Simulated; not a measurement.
# How fast states decay through KI

Wanted: the complex bands of KI across its gap.

Main program and level: unnamed code; PBE DFT, plane waves, PAW files, in the first sound run; inputs show where later runs differ.

### Step 1. The starting structure

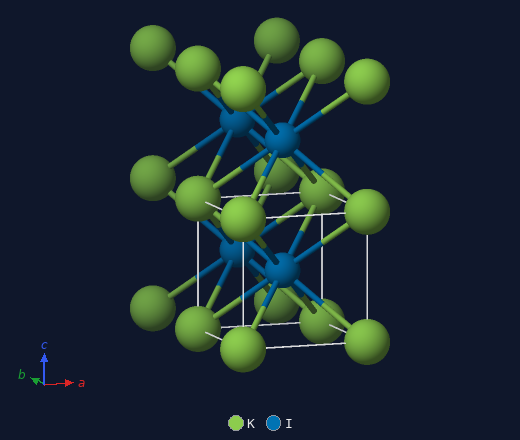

The cell as given, slightly off an axis (potassium green, iodine blue). 1×2×2 cells are drawn. Some periodic images of atoms are drawn too.

### Step 2. The bulk crystal and its band edges

The energy window and the wavevectors of the next steps follow from the band edges, so these are searched first, off the mesh as well.

Contents of input.yaml:

```yaml
crystal:
  lattice:
    - [4.29119666, 0.0, 0.0]
    - [0.0, 4.29119666, 0.0]
    - [0.0, 0.0, 4.29119666]
  atoms:
    - { symbol: K, position: [0.0, 0.0, 0.0] }
    - { symbol: I, position: [0.5, 0.5, 0.5] }
kpoints:
  mp_grid: { grid: [5, 5, 5] }
  band_path: { path: [VBM, CBM], npoints: 30 }
scf:
  occupations: { method: fixed }
hamiltonian:
  xc: pbe
output:
  eigenvalues: true
```

Launch:

```
dft run input.yaml --threads 2 --pin off --max-ram 4096MiB --backend cpu --events-out ev --progress --plain --runs-dir out
```

Numbers of over 12 decimals in the logs are rounded to 6 here.

What it wrote:

```text
Engine: dft, aarch64-unknown-linux-gnu
Pseudopotentials: kind: paw
Pseudopotential: K, paw, valence charge 9, recommended cutoff 420 eV (normal), K.paw
Pseudopotential: I, paw, valence charge 17, recommended cutoff 420 eV (normal), I.paw
Functional definition: PBE
  parameter kappa = 0.804
  parameter beta = 0.066725
  exchange = pbe_x(kappa = kappa, mu = beta*pi^2/3)
  correlation = pbe_c(beta = beta)
Crystal: 2 atoms, lattice volume = 79.020 Å³
Basis set: ecut = 420 eV, 1551 PW (Γ)
Bands: 17, of which v1, the nominal top of the filled ones, is band 13 counted from 1 (12 counted from 0)
Symmetry: 48 space group operations
Space group: Pm-3m (ITA 221), of the structure as read, at distance tolerance 4.3e-5 Å
k-points: 10 of 125
Non-local potential: K, projectors of the file, l = 0: 3, l = 1: 2, l = 2: 2
Non-local potential: I, projectors of the file, l = 0: 2, l = 1: 2, l = 2: 2, l = 3: 2
PAW form: soft (Blöchl's): semilocal exchange-correlation on the pseudo side does not see the compensation charge
PAW one-centre angular grid: K, 110 points (default); XC on 64 Gauss nodes
PAW one-centre angular grid: I, 590 points (default); XC on 64 Gauss nodes
Initial density: superposition of atomic densities (neutral atoms: chi_scale 0, normalization atom), corrected by the library's trained network
Initial wavefunctions: pseudopotential atomic-orbital guess
Functional: x = pbe(κ = 0.804, μ = 0.219515), c = pbe(β = 0.066725)
SCF iter   1: F=—  HF=-9053.552930 eV  |F-HF|=—  |Δ(HF+E_count)|=         —  Δρ=4.63e-4  dr2=2.10e-4  ethr=1.77e-3  ⟨swp⟩=5.5  Hψ=783  notcnv=0  defer=15
preconditioner: auto → Resta (q_TF=auto, 2.267 Å⁻¹)  ε∞=2.3  [insulator: Δε(μ)=3.384 eV  Ē_g=13.713 eV  n_scr=18 (ndim 8)  ℏωp=15.6 eV  f_vac=0.059  ε∞_Penn≈2.3]
SCF iter   2: F=—  HF=-9053.552438 eV  |F-HF|=—  |Δ(HF+E_count)|=   4.91e-4  Δρ=3.10e-4  dr2=1.63e-4  ethr=8.07e-7  ⟨swp⟩=3.2  Hψ=466  notcnv=0  defer=17
SCF iter   3: F=—  HF=-9053.552501 eV  |F-HF|=—  |Δ(HF+E_count)|=   6.22e-5  Δρ=1.11e-4  dr2=9.87e-6  ethr=6.25e-7  ⟨swp⟩=2.8  Hψ=319  notcnv=0  defer=17
SCF iter   4: F=—  HF=-9053.552526 eV  |F-HF|=—  |Δ(HF+E_count)|=   2.57e-5  Δρ=5.27e-5  dr2=2.81e-6  ethr=3.80e-8  ⟨swp⟩=2.2  Hψ=271  notcnv=0  defer=17
iter 5 did not close the SCF: its close was put off for the readings that it lacked (scf_convergence_deferred on its scf_iter line)
SCF iter   5: F=-9053.552526 eV  HF=-9053.552526 eV  |F-HF|=1.21e-7  |Δ(HF+E_count)|=   4.70e-7  Δρ=8.94e-6  dr2=8.77e-8  ethr=1.08e-8  ⟨swp⟩=2.0  Hψ=300  notcnv=0  defer=17
SCF iter   6: F=-9053.552526 eV  HF=-9053.552526 eV  |F-HF|=1.79e-8  |Δ(HF+E_count)|=   3.68e-8  Δρ=2.94e-6  dr2=1.04e-8  ethr=3.37e-10  ⟨swp⟩=5.8  Hψ=956  notcnv=0
SCF 1 converged in 6 iterations: F = -9053.552526 eV  dr2 = 1.04e-8
  greatest PAW one-centre occupation: 0.999 electrons in one spin orbital (limit 2), on the I atom at site 1 (counted from 0), in its partial waves of l = 2
NSCF: frozen V_eff on 20 k-points
NSCF: frozen V_eff on 20 k-points
[...]
SCF converged after 6 iterations
Free energy (F): -9053.552526 eV
Harris-Foulkes:  -9053.552526 eV  (|F-HF|=1.79e-8)
Internal energy: -9053.552526 eV  (E = F + TS)
E sigma→0 (E₀):  -9053.552526 eV
Fermi energy:    3.819656 eV
--- Per-component energies (eV) ---
  E_band       = -495.929188
  E_kinetic    = 442.981398
  E_local      = -2646.303176  (includes V_loc(G=0)·N_el)
  E_nonlocal   = -77.589814
  E_hartree    = 1262.821314
  E_xc         = -263.550736
  E_vxc        = -293.913513  (∫ρ·V_xc dr)
  E_paw        = -5598.821569  (= ΣΔE_a)
  E_vpaw       = -446.740497  (= ΣTr[D̂ρ^β])
  E_aug_tail   = -0.000018  (compensation charges beyond the density's cutoff)
  E_ewald      = -2173.089925
  E_smearing   = -0.000000  (= −TS)
  E_closure    = -0.000000  (closes the sum)
  Σ components = -9053.552526   (vs F -9053.552526, Δ=0.00e0)
--- Band table (eV; the first three rows and the last of 10) ---
  k-point 0: bands = [... 9 lower, -7.2821, 3.5162, 3.5162, 3.5162, 7.2096, 8.6487, 8.6487, 12.2456]
  k-point 1: bands = [... 9 lower, -7.1772, 2.6731, 3.5417, 3.5417, 7.9675, 8.9331, 9.5699, 12.1398]
  k-point 2: bands = [... 9 lower, -7.0088, 1.7261, 3.5832, 3.5832, 9.0919, 9.7295, 10.8541, 11.4001]
  k-point 9: bands = [... 9 lower, -6.8111, 2.3175, 2.3175, 2.3427, 9.2212, 9.6107, 9.6107, 12.2037]
```

Wall time 5.4 s (2 threads of Arm Neoverse N1, shared host); peak memory 0.27 GiB.

Numbers from this step:

| Quantity | Value |
| --- | --- |
| free energy | -9053.5525 eV |
| Fermi energy | 3.820 eV |
| gap on the k-mesh | 3.390 eV |
| gap on path | 3.333 eV, by band count; negative where bands overlap |
| direct gap on path | 3.693 eV |
| edge places on path | 0, 1.035 1/A along the path |

Electronic bands along the path, in eV, zero at the Fermi level (highest filled level under fixed occupations); # counts the bands kept:

| point | #1 | #2 | #3 | #4 | #5 | #6 | #7 |
| --- | --- | --- | --- | --- | --- | --- | --- |
| VBM | -1.65 | -1.65 | 0.06 | 3.98 | 5.76 | 6.86 | 6.86 |
| CBM | -0.30 | -0.30 | -0.30 | 3.39 | 4.83 | 4.83 | 8.43 |

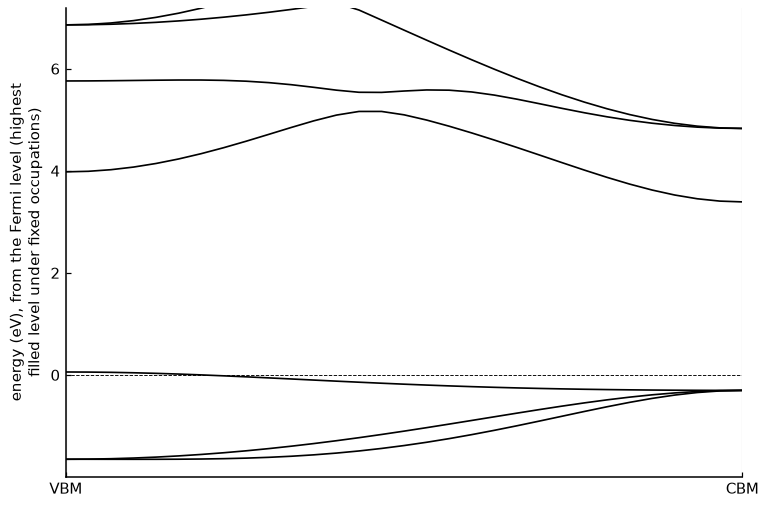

Electronic bands along the path.

The searched edges give 3.33 eV, under the 3.39 eV of the mesh, which misses an edge.

### Step 3. Decaying states in the gap, plane (110), k-mesh 7×7×7

This step: PBE DFT, plane waves, PAW files; complex bands by layer matching along the plane's normal.

The same crystal is laid in a cell whose first two vectors span the (110) plane (indices of the standard conventional cell, whose axes can be ordered otherwise than in the bulk input). At fixed energy and wavevector in the plane the solver finds all kz, real and complex. A few wavevectors are listed, (0, 0), (-0.5, -0.5) and (0.5, 0) in units of the plane's reciprocal vectors; the slowest state needn't be among them.

Contents of input.yaml:

```yaml
crystal:
  lattice:
    - [4.29119666, 0.0, 0.0]
    - [0.0, 6.0686685154, 0.0]
    - [0.0, 3.0343342577, 3.0343342577]
  atoms:
    - { symbol: K, position: [0.0, 0.0, 0.0] }
    - { symbol: I, position: [0.5, 0.5, 0.0] }
kpoints:
  mp_grid: { grid: [7, 7, 7] }
scf:
  occupations: { method: fixed }
hamiltonian:
  xc: pbe
output:
  eigenvalues: true
  transmission:
    leads: [[0, 0]]
    kpoints: [[0.0, 0.0], [-0.5, -0.5], [0.5, 0.0]]
    e_range: [-1.0, 4.33]
    de: 0.13
```

What it wrote:

```text
[...]
Crystal: 2 atoms, lattice volume = 79.020 Å³
Basis set: ecut = 420 eV, 1551 PW (Γ)
Bands: 17, of which v1, the nominal top of the filled ones, is band 13 counted from 1 (12 counted from 0)
Symmetry: 48 space group operations
[...]
k-points: 20 of 343
[...]
SCF iter   1: F=—  HF=-9053.554537 eV  |F-HF|=—  |Δ(HF+E_count)|=         —  Δρ=4.78e-4  dr2=2.19e-4  ethr=1.77e-3  ⟨swp⟩=5.3  Hψ=1567  notcnv=0  defer=35
[...]
SCF iter   6: F=-9053.554144 eV  HF=-9053.554144 eV  |F-HF|=1.31e-7  |Δ(HF+E_count)|=   1.74e-7  Δρ=8.31e-6  dr2=8.43e-8  ethr=3.85e-10  ⟨swp⟩=7.5  Hψ=1683  notcnv=0
SCF 1 converged in 6 iterations: F = -9053.554144 eV  dr2 = 8.43e-8
[...]
transmission: 4 of 12 steps passed
transmission: 8 of 12 steps passed
transmission: 12 of 12 steps passed
SCF converged after 6 iterations
Free energy (F): -9053.554144 eV
[...]
Internal energy: -9053.554144 eV  (E = F + TS)
E sigma→0 (E₀):  -9053.554144 eV
Fermi energy:    3.844461 eV
[...]
--- Band table (eV; the first three rows and the last of 20) ---
  k-point 0: bands = [... 9 lower, -7.2844, 3.5145, 3.5145, 3.5145, 7.2088, 8.6482, 8.6482, 12.2461]
  k-point 1: bands = [... 9 lower, -7.1795, 2.9537, 3.1676, 3.5487, 8.0636, 9.0938, 9.3957, 11.8506]
  k-point 2: bands = [... 9 lower, -7.0124, 2.3215, 2.5792, 3.6776, 8.9746, 9.3608, 10.9965, 11.1666]
  k-point 19: bands = [... 9 lower, -6.7911, 2.2689, 2.2689, 2.2872, 9.3167, 9.5625, 9.5625, 12.4368]
--- Transmission ---
  basis      : 235 plane waves across, 4 finite elements along
  points     : 3, as listed
  energies   : 42 from -1.000000 to 4.330000 eV about the Fermi level, 0.130000 eV apart; the leads are filled to 1.682189 eV, and channels, transmission and decay are at 1.730000 eV
  crystal 0  : K1I1, at the sites [0, 0], period 3.0343 Å: whole cells are its period
    offset         : up to 0.0000 Å between an atom of the period and one for which it stands
    channels       : 0.000000e0 a spin
    conductance    : none, the energies end too early or step too widely for 300 K: set another output.transmission.e_range or a lower de, or, where they end at an eighth of basis.ecutwfc, a higher one
    slowest decay  : 0.2694 /Å at (0.0000, 0.0000)
```

It took 51 s on 2 threads; peak memory 0.53 GiB.

Numbers from this step:

| Item | Value |
| --- | --- |
| free energy | -9053.5541 eV |
| Fermi energy | 3.844 eV |
| gap on the k-mesh | 3.364 eV |
| level to which the leads are filled | 1.682 eV from the Fermi level |
| decay constant at the filling level, zone centre | 0.2694 Å⁻¹ |
| decay constant at the filling level, slowest listed point | 0.2694 Å⁻¹ |

K parallel (0, 0); values up to 1.5 1/Å, a degenerate pair printed once or twice; energies at which all values exceed this have no row. The Im kz of the slowest decaying states by energy, zero at the highest filled level on the SCF mesh:

| energy (eV) | decay 1 (Å⁻¹) | decay 2 (Å⁻¹) | decay 3 (Å⁻¹) | decay 4 (Å⁻¹) |
| --- | --- | --- | --- | --- |
| -1.000 | 0.455 | 0.741 | 1.06 | 1.20 |
| -0.480 | 0.485 | 0.532 | 1.01 | 1.16 |
| 0.040 | 0.0812 | 0.184 | 0.255 | 0.491 |
| 0.560 | 0.249 | 0.353 | 0.461 | 0.484 |
| 0.950 | 0.269 | 0.389 | 0.471 | 0.532 |
| 1.470 | 0.274 | 0.411 | 0.447 | 0.575 |
| 1.990 | 0.260 | 0.412 | 0.413 | 0.591 |
| 2.510 | 0.224 | 0.366 | 0.400 | 0.590 |
| 3.030 | 0.152 | 0.303 | 0.373 | 0.578 |
| 3.550 | 0.207 | 0.329 | 0.493 | 0.557 |
| 3.940 | 0.0391 | 0.282 | 0.406 | 0.535 |

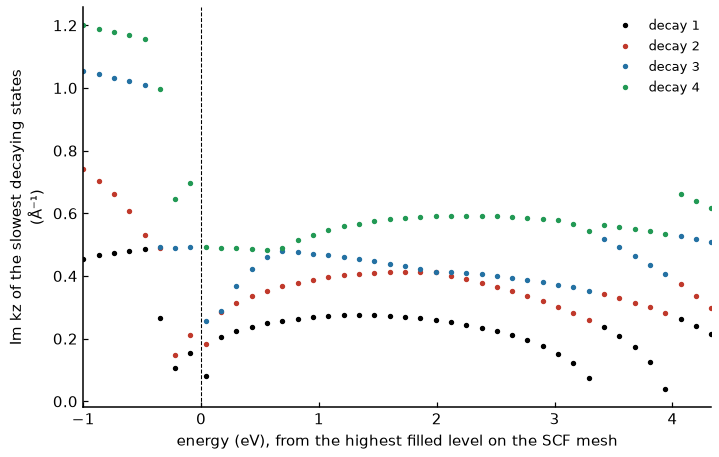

Im kz of the slowest decaying states against energy.

K parallel (-0.5, -0.5); values up to 1.5 1/Å, a degenerate pair printed once or twice; energies at which all values exceed this have no row. Im kz of the slowest decaying states against energy, zero at the highest filled level on the SCF mesh:

| energy (eV) | decay 1 (Å⁻¹) | decay 2 (Å⁻¹) | decay 3 (Å⁻¹) | decay 4 (Å⁻¹) |
| --- | --- | --- | --- | --- |
| -1.000 | 0.0176 | 0.450 | 1.29 | 1.30 |
| -0.480 | 0.501 | 1.27 | 1.28 | - |
| 0.040 | 0.0398 | 0.519 | 1.23 | 1.26 |
| 0.560 | 0.267 | 0.518 | 1.18 | 1.25 |
| 0.950 | 0.329 | 0.509 | 1.15 | 1.24 |
| 1.470 | 0.376 | 0.486 | 1.10 | 1.22 |
| 1.990 | 0.400 | 0.452 | 1.06 | 1.20 |
| 2.510 | 0.403 | 0.409 | 1.00 | 1.18 |
| 3.030 | 0.335 | 0.405 | 0.950 | 1.15 |
| 3.550 | 0.230 | 0.389 | 0.892 | 1.12 |
| 3.940 | 0.0435 | 0.368 | 0.846 | 1.06 |

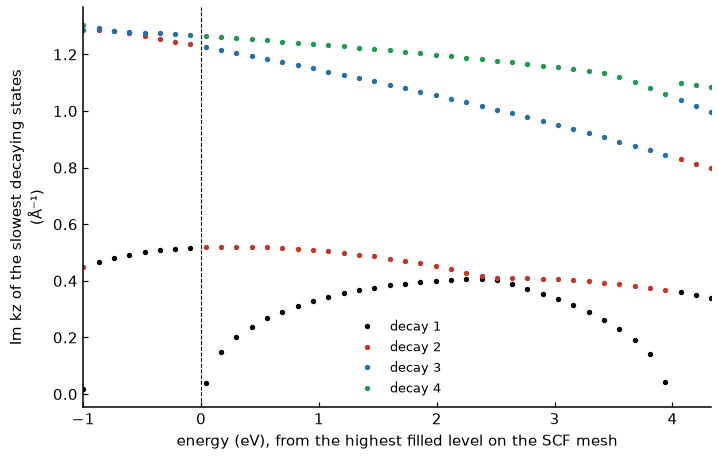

Im kz of the slowest decaying states, plotted against energy.

K parallel (0.5, 0); values up to 1.5 1/Å, a degenerate pair printed once or twice; energies at which all values exceed this have no row. The Im kz of the slowest decaying states by energy, zero at the highest filled level on the SCF mesh:

| energy (eV) | decay 1 (Å⁻¹) | decay 2 (Å⁻¹) | decay 3 (Å⁻¹) | decay 4 (Å⁻¹) |
| --- | --- | --- | --- | --- |
| -1.000 | 0.485 | 1.25 | 1.38 | - |
| -0.480 | 0.533 | 1.21 | 1.35 | - |
| 0.040 | 0.248 | 0.282 | 0.553 | 1.18 |
| 0.560 | 0.375 | 0.426 | 0.557 | 1.16 |
| 0.950 | 0.427 | 0.481 | 0.553 | 1.14 |
| 1.470 | 0.469 | 0.517 | 0.540 | 1.12 |
| 1.990 | 0.492 | 0.520 | 0.527 | 1.12 |
| 2.510 | 0.491 | 0.503 | 0.518 | 1.07 |
| 3.030 | 0.454 | 0.495 | 0.503 | 0.969 |
| 3.550 | 0.407 | 0.458 | 0.494 | 0.797 |
| 3.940 | 0.363 | 0.421 | 0.483 | 0.696 |

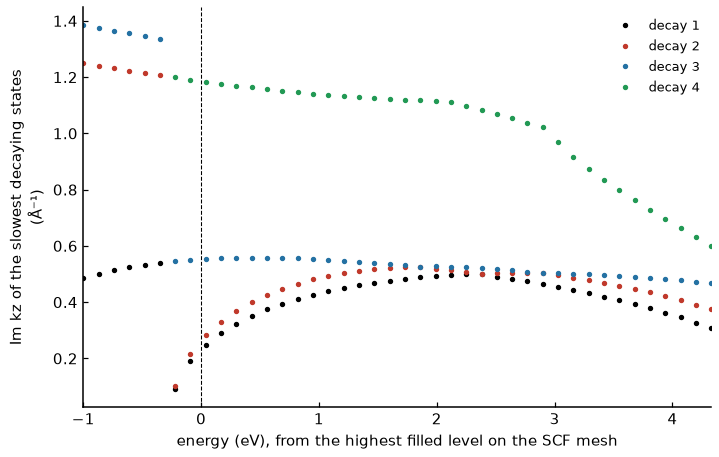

Im kz of the slowest decaying states against energy.

At the listed wavevectors the last open channel is at -0.09 eV and the next at +3.42 eV on the grid. At +1.73 eV, the grid energy nearest the filling level (the middle of the gap on the SCF mesh), the slowest state at the listed wavevectors decays with κ = 0.269 Å⁻¹, its amplitude falling by e over 3.7 Å. Through 1 nm of this crystal that state's transmission falls by exp(−2 × 0.269 Å⁻¹ × 10 Å) = 0.0046.

### Step 4. Decay over the two-dimensional zone

The listed points could miss the slowest state, so one energy near mid-gap is solved on a mesh of 10×10.

input.yaml, the sections that differ from step 3:

```yaml
output:
  eigenvalues: true
  transmission: { leads: [[0, 0]], kmesh: [10, 10], e_range: [1.67, 1.68], de: 0.05 }
# crystal, kpoints, scf, hamiltonian: as in step 3
```

What it wrote:

```text
[...]
Crystal: 2 atoms, lattice volume = 79.020 Å³
Basis set: ecut = 420 eV, 1551 PW (Γ)
Bands: 17, of which v1, the nominal top of the filled ones, is band 13 counted from 1 (12 counted from 0)
Symmetry: 48 space group operations
[...]
k-points: 20 of 343
[...]
SCF iter   1: F=—  HF=-9053.554537 eV  |F-HF|=—  |Δ(HF+E_count)|=         —  Δρ=4.78e-4  dr2=2.19e-4  ethr=1.77e-3  ⟨swp⟩=5.3  Hψ=1567  notcnv=0  defer=35
[...]
SCF iter   6: F=-9053.554144 eV  HF=-9053.554144 eV  |F-HF|=1.31e-7  |Δ(HF+E_count)|=   1.74e-7  Δρ=8.31e-6  dr2=8.43e-8  ethr=3.85e-10  ⟨swp⟩=7.5  Hψ=1683  notcnv=0
SCF 1 converged in 6 iterations: F = -9053.554144 eV  dr2 = 8.43e-8
[...]
transmission: 16 of 144 steps passed
transmission: 32 of 144 steps passed
[...]
transmission: 144 of 144 steps passed
SCF converged after 6 iterations
Free energy (F): -9053.554144 eV
[...]
Internal energy: -9053.554144 eV  (E = F + TS)
E sigma→0 (E₀):  -9053.554144 eV
Fermi energy:    3.844461 eV
[...]
--- Band table (eV; the first three rows and the last of 20) ---
  k-point 0: bands = [... 9 lower, -7.2844, 3.5145, 3.5145, 3.5145, 7.2088, 8.6482, 8.6482, 12.2461]
  k-point 1: bands = [... 9 lower, -7.1795, 2.9537, 3.1676, 3.5487, 8.0636, 9.0938, 9.3957, 11.8506]
  k-point 2: bands = [... 9 lower, -7.0124, 2.3215, 2.5792, 3.6776, 8.9746, 9.3608, 10.9965, 11.1666]
  k-point 19: bands = [... 9 lower, -6.7911, 2.2689, 2.2689, 2.2872, 9.3167, 9.5625, 9.5625, 12.4368]
--- Transmission ---
  basis      : 235 plane waves across, 4 finite elements along
  points     : 36, standing for a mesh of 10 x 10
  energies   : 1 from 1.670000 to 1.670000 eV about the Fermi level; the leads are filled to 1.682189 eV, and channels, transmission and decay are at 1.670000 eV
  crystal 0  : K1I1, at the sites [0, 0], period 3.0343 Å: whole cells are its period
[...]
channels       : 0.000000e0 a spin
    conductance    : none, crystal 0 has no channel at the energies, or these end too early or step too widely for 300 K: set another output.transmission.e_range or a lower de, or, where they end at an eighth of basis.ecutwfc, a higher one
    slowest decay  : 0.2710 /Å at (0.0000, 0.0000)
```

The job ended after 68 s (2 threads; peak memory 0.52 GiB; 1.9 min of CPU time).

Numbers from this step:

| Quantity | Value |
| --- | --- |
| least decay constant on the mesh | 0.271 Å⁻¹ |

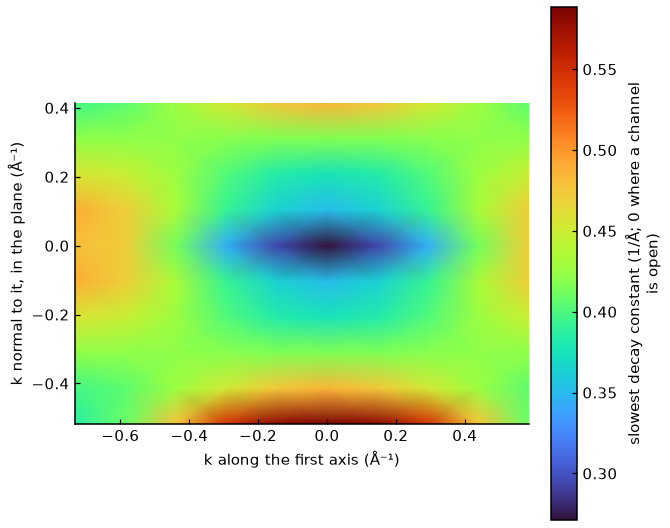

Slowest decay constant (1/Å; 0 where a channel is open) over k1 and k2. At 1.6700 eV from the Fermi level.

The least value on the mesh is 0.271 Å⁻¹ at +1.67 eV. At that energy the listed points give about 0.271 Å⁻¹ by interpolation, so the mesh holds no clearly slower state.

[end of part 1 of 3]

[Logs are printed without paths, hosts, clocks, repeated set-up lines and the standing remarks that a program may print on its own settings, such as how far it seeks lower states.]

[Hosts, paths, dates, database ids (printed as entryN), source tags and the programs' standing remarks are cut or masked in the printed files.]
